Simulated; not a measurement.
**AlN: density, localisation and related maps**

The calculation's input:

```
crystal:
  lattice:
    - [3.2150545938, 0.0, 0.0]
    - [-1.6075272969, 2.7843189528, 0.0]
    - [0.0, 0.0, 3.8432762614]
  atoms:
    - { symbol: Al, position: [0.3333333333, 0.6666666667, 0.75] }
    - { symbol: Al, position: [0.6666666667, 0.3333333333, 0.25] }
    - { symbol: "N", position: [0.3333333333, 0.6666666667, 0.25] }
    - { symbol: "N", position: [0.6666666667, 0.3333333333, 0.75] }
basis:
  ecutwfc: 520.0
kpoints:
  mp_grid: { grid: [9, 9, 6] }
hamiltonian:
  xc: pbesol
scf:
  occupations: { method: gaussian, width: 0.05 }
output:
  forces: true
  stress: true
  eigenvalues: true
  write_density: true
  write_potential: true
  elf: true
  volumetric_format: npy
```

Run with:

```sh
dft run input.yaml --threads 1 --pin off --max-ram 2048MiB --backend cpu --events-out ev --progress --plain --runs-dir out
```

Below, planes, directions and counts refer to the conventional cell (a = 3.22 Å, b = 3.22 Å, c = 3.84 Å, α = 90.00°, β = 90.00°, γ = 120.00°).

Space group P6₃/mmc; a structure from a database of computed crystals, not necessarily the ambient phase; computed pressure about 35 GPa in this cell.

These are results of DFT PBEsol, scalar-relativistic, plane waves, PAW, not measurements.

In a PAW calculation such maps are meaningful between the atoms, not at the nuclei.

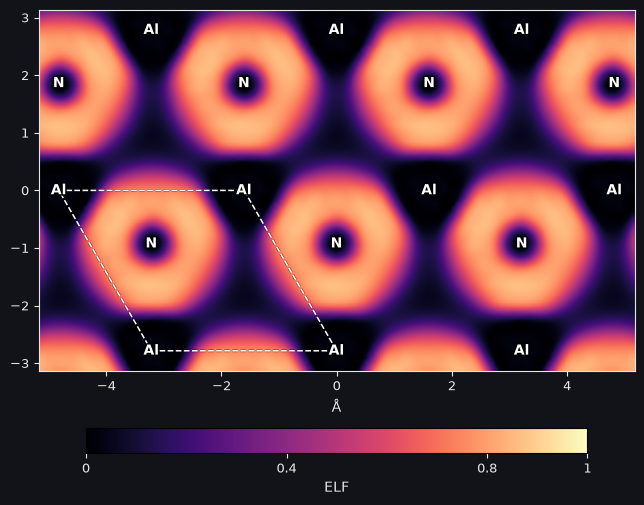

Figure 1. ELF on the (001) plane of the conventional cell.

Read the bonding off the picture.

The plane passes through Al and N nuclei.
Al–N (1.86 Å): the ELF peaks at about 0.85 in the valence shell of N, 0.7 Å from its nucleus, and is about 0.85 at the midpoint.

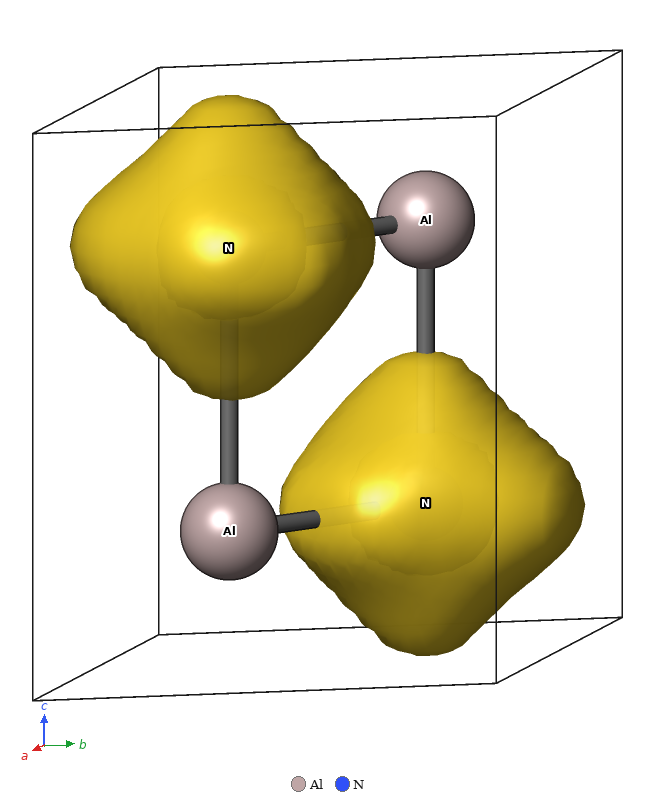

Figure 2. Isosurface of the electron localisation function at 0.75 (yellow), seen slightly off an axis. Core shells and regions of very low density are left out. Sticks mark near contacts.

Describe the localisation domains.

The surface consists of two regions on N in which the atom's valence shell and bonds are merged, counted in one cell of 4 atoms. Any copies at cell faces, edges or corners count once.


 Al–N (1.92 Å): the ELF peaks at about 0.85 in the valence shell of N, 0.7 Å from its nucleus, and is about 0.80 at the midpoint.

Does the calculation make it a metal, or give it a gap?

It is gapped, with a Kohn–Sham gap of 4.3 eV on the k-point mesh, an upper bound to the gap of this method.

The PBEsol single point behind this (4 atoms in its input) needed 0.77 s of wall time on one thread of AMD EPYC 9R45 (Zen 5), with a peak memory of 0.36 GiB. The host was shared, and the program was a development build.
